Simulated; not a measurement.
## Electron–phonon scattering in CaP2Rh2 (I4/mmm)

Aim: how strongly do electrons couple to phonons in CaP2Rh2 (I4/mmm), and what resistivity does that give?

Main program and level: unnamed code; DFT PBEsol, scalar-relativistic, plane waves, PAW.

Experimental background.

For CaRh2P2 (Pb-flux-grown single crystals), “Superconductivity without Fe or Ni in the phosphides BaIr2P2 and BaRh2P2” (2009, arxiv:0902.4476) gives, by heat capacity: Sommerfeld coefficient γ (electronic specific heat coefficient) 10.7 ± 0.2 mJ/(mol K²).

Report form: the programs' logs are mostly left out.

## Step 1: The structure

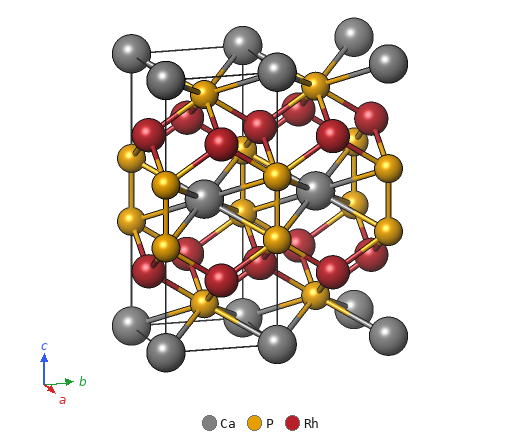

The starting structure, seen slightly off an axis (calcium grey, phosphorus orange, rhodium red). 1×2×1 cells are drawn. This picture shows the conventional cell, with its axes. Some periodic images of atoms are drawn too.

## Step 2: Relaxation

Lattice constant and positions set the bands and the force constants, so the cell is relaxed first.

Contents of input.yaml:

```yaml
crystal:
  lattice:
    - [-2.007776695, 2.007776695, 4.8337190747]
    - [2.007776695, -2.007776695, 4.8337190747]
    - [2.007776695, 2.007776695, -4.8337190747]
  atoms:
    - { symbol: Ca, position: [0.0, 0.0, 0.0] }
    - { symbol: P, position: [0.61553446, 0.61553446, 0.0] }
    - { symbol: P, position: [0.38446554, 0.38446554, 0.0] }
    - { symbol: Rh, position: [0.75, 0.25, 0.5] }
    - { symbol: Rh, position: [0.25, 0.75, 0.5] }
kpoints:
  mp_grid: { grid: [10, 10, 10] }
hamiltonian:
  xc: pbesol
scf:
  occupations: { method: gaussian, width: 0.1 }
output:
  forces: true
  stress: true
  eigenvalues: true
relax:
  adjacent_minimum: "off"
  f_tol: 0.005
  max_steps: 80
  cell: { stress_tol: 0.05 }
```

On the command line:

```console
$ dft run input.yaml --threads 16 --pin off --max-ram 61440MiB --backend cuda --events-out ev --progress --plain --runs-dir out --max-vram 78GiB
```

Run time: 5.3 s. Hardware: 1 × NVIDIA GB200 with 16 threads of Arm Neoverse V2, shared host; peak memory 1.1 GiB.

The steps of the relaxation:

```
step  energy less that of the first step (eV)  largest force component (eV/Å)  pressure (GPa)  volume (Å³)
   1                                   0.0000                          0.2395           -3.20        77.94
   2                                  -0.0177                          0.0331            0.29        76.23
   3                                  -0.0180                          0.0254            0.00        76.39
   4                                  -0.0180                          0.0111            0.00        76.40
   5                                  -0.0180                          0.0001            0.00        76.41
  6*                                  -0.0175                          0.0000            0.00        76.41
```

Relaxation steps marked * repeat the geometry before them on a plane-wave basis chosen anew for their cell, so energy and pressure can jump there.

Forces are held to the 16 operations that the run works with; a distortion that breaks them can't arise in this run.

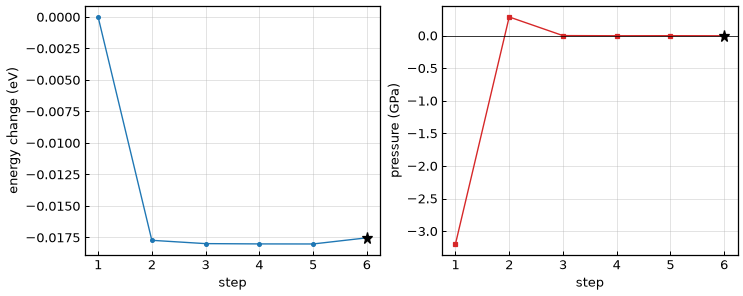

Energy and pressure along the relaxation. Stars mark steps on a basis chosen anew.

```
conventional cell, symmetrised  before  after  change
                         a (Å)   4.016  3.979  -0.9 %
                         b (Å)   4.016  3.979  -0.9 %
                         c (Å)   9.667  9.650  -0.2 %
              volume (Å³/atom)   15.59  15.28  -2.0 %
```

The relaxed structure:

```cif
data_structure
_symmetry_space_group_name_H-M 'P 1'
_symmetry_Int_Tables_number 1
_cell_length_a 5.5856
_cell_length_b 5.5856
_cell_length_c 5.5856
_cell_angle_alpha 138.263
_cell_angle_beta 138.263
_cell_angle_gamma 60.500
_cell_volume 76.41
loop_
_atom_site_label
_atom_site_type_symbol
_atom_site_fract_x
_atom_site_fract_y
_atom_site_fract_z
_atom_site_occupancy
Ca1 Ca 0.00000 0.00000 0.00000 1
P2 P 0.61575 0.61575 0.00000 1
P3 P 0.38425 0.38425 0.00000 1
Rh4 Rh 0.75000 0.25000 0.50000 1
Rh5 Rh 0.25000 0.75000 0.50000 1
```

Numbers from this step:

| Item | Value |
| --- | --- |
| pressure | -0.002389 GPa |
| volume per atom | 15.28 Å³/atom |
| metallic on mesh | yes |
| gap on the k-mesh | 0 eV |

The largest force is now 2.9e-5 eV/Å and the largest stress component 0.0035 GPa.

## Step 3: Relaxing tightly for phonons

No force is left; the cell is relaxed once more with another smearing and tight thresholds.

Contents of input.yaml:

```yaml
crystal:
  lattice:
    - [-1.9897041281, 1.9897041281, 4.8250046676]
    - [1.9897041281, -1.9897041281, 4.8250046676]
    - [1.9897041281, 1.9897041281, -4.8250046676]
  atoms:
    - { symbol: Ca, position: [0.0, 0.0, 0.0] }
    - { symbol: P, position: [0.6157520496, 0.6157520496, 0.0] }
    - { symbol: P, position: [0.3842479504, 0.3842479504, 0.0] }
    - { symbol: Rh, position: [0.75, 0.25, 0.5] }
    - { symbol: Rh, position: [0.25, 0.75, 0.5] }
kpoints:
  mp_grid: { grid: [10, 10, 10] }
hamiltonian:
  xc: pbesol
scf:
  occupations: { method: methfessel_paxton, width: 0.2 }
output:
  forces: true
  stress: true
  eigenvalues: true
relax:
  adjacent_minimum: "off"
  f_tol: 0.001
  max_steps: 60
  cell: { stress_tol: 0.01 }
```

Run time: 3.4 s. Hardware: 1 × NVIDIA GB200 with 16 threads; peak memory 1.1 GiB.

Little changed from the start: no atom moved by 0.005 Å and no cell edge by 0.1 %.

Numbers from this step:

- pressure: 8.18e-4 GPa

The largest force is now 7.0e-4 eV/Å and the largest stress component 0.0031 GPa, small enough for phonons.

## Step 4: Electron–phonon run: q 3×3×3, k 9×9×9, scattering 16×16×16

Phonons, couplings and the Boltzmann equation in one run.

Contents of input.yaml:

```yaml
crystal:
  lattice:
    - [-1.9895229074, 1.9895229074, 4.8253746522]
    - [1.9895229074, -1.9895229074, 4.8253746522]
    - [1.9895229074, 1.9895229074, -4.8253746522]
  atoms:
    - { symbol: Ca, position: [0.0, 0.0, 0.0] }
    - { symbol: P, position: [0.6157312198, 0.6157312198, 0.0] }
    - { symbol: P, position: [0.3842687802, 0.3842687802, 0.0] }
    - { symbol: Rh, position: [0.75, 0.25, 0.5] }
    - { symbol: Rh, position: [0.25, 0.75, 0.5] }
kpoints:
  mp_grid: { grid: [9, 9, 9] }
hamiltonian:
  xc: pbesol
scf:
  occupations: { method: methfessel_paxton, width: 0.2 }
output:
  eigenvalues: true
phonons:
  method: dfpt
  qmesh: [3, 3, 3]
  temperatures: { t_max: 1000, t_step: 50 }
  qpath:
    path:
      - [0.0, 0.0, 0.0]
      - [0.0, 0.0, 0.5]
      - [0.25, 0.25, 0.25]
      - [0.0, 0.5, 0.0]
      - [0.0, 0.0, 0.0]
      - [0.5, 0.5, -0.5]
    npoints: 6
  electrical_resistivity:
    mesh: [16, 16, 16]
    temperatures: [20.0, 50.0, 80.0, 100.0, 150.0, 200.0, 273.0, 300.0, 400.0, 500.0, 600.0, 800.0]
  superconductivity: { mesh: [16, 16, 16] }
```

It took 92 s on 1 × NVIDIA GB200 with 16 threads; peak memory 6.3 GiB.

This step gave:

```
zero-point energy                                                              : 0.2037 eV/cell
share of imaginary modes in the plain interpolation between solved wavevectors : 0
highest frequency, solved or plainly interpolated                              : 431.6 cm⁻¹
Debye temperature (second moment)                                              : 436 K
resistivity at 300 K                                                           : 63.08 μΩ cm, mean of the axes
coupling constant λ                                                            : 0.5256
density of states at the Fermi level                                           : 1.665 states/eV a spin and cell
log mean phonon energy ħω_log                                                  : 24.01 meV
transport coupling constant λ_tr                                               : 0.5007, 0.5007, 0.4817 (xx, yy, zz)
Drude plasma energy                                                            : 2.573, 2.573, 4.081 eV (xx, yy, zz)
resistivity times mean free path                                               : 27.25, 27.25, 11.94 × 10⁻¹⁶ Ω m² (xx, yy, zz)
second-moment phonon energy ħω₂                                                : 29.91 meV
```

Some points of the scattering mesh along the symmetry lines, up to three branches each (those of largest λ), at most 39 rows; the frequencies are those of the scattering step, which can differ from the solved and plainly interpolated ones; single rows converge slowly. Mode couplings:

```
    q1      q2      q3  branch  ħω (meV)      λ_q  half width (meV)
     0       0   0.375       8     26.18   0.0945             0.339
     0       0   0.375      12     38.46    0.166              1.28
     0       0   0.375      15     43.84    0.235              2.36
0.1875  0.3125  0.1875       1     15.03  0.00474           0.00561
0.1875  0.3125  0.1875      13        42  0.00461            0.0425
0.1875  0.3125  0.1875      15     44.64   0.0228             0.238
     0  0.3125       0       3     14.25   0.0688            0.0731
     0  0.3125       0       7     23.48    0.072             0.208
     0  0.3125       0      15     47.31   0.0788             0.923
 0.125   0.125  -0.125       4     12.86    0.167             0.145
 0.125   0.125  -0.125      10     33.36    0.108             0.626
 0.125   0.125  -0.125      15     56.69    0.227              3.81
   0.5     0.5    -0.5       7     25.25   0.0639             0.213
   0.5     0.5    -0.5       8     25.25   0.0639             0.213
   0.5     0.5    -0.5      15     45.99    0.109               1.2
```

By its own test the run is not converged in the mesh. λ = 0.526 and 63.1 μΩ cm at 300 K. The run's own test puts 10 % between its two finest meshes on the component of the resistivity at 300 K that moves most, so it is not converged. By the run's own test λ moves by 19 % between its two finest scattering meshes.

(Part 1 of 2 ends here.)

[Logs are printed without paths, hosts, clocks, repeated set-up lines and the standing remarks that a program may print on its own settings, such as how far it seeks lower states.]

[Hosts, paths, dates, database ids (printed as entryN), source tags and the programs' standing remarks are cut or masked in the printed files.]
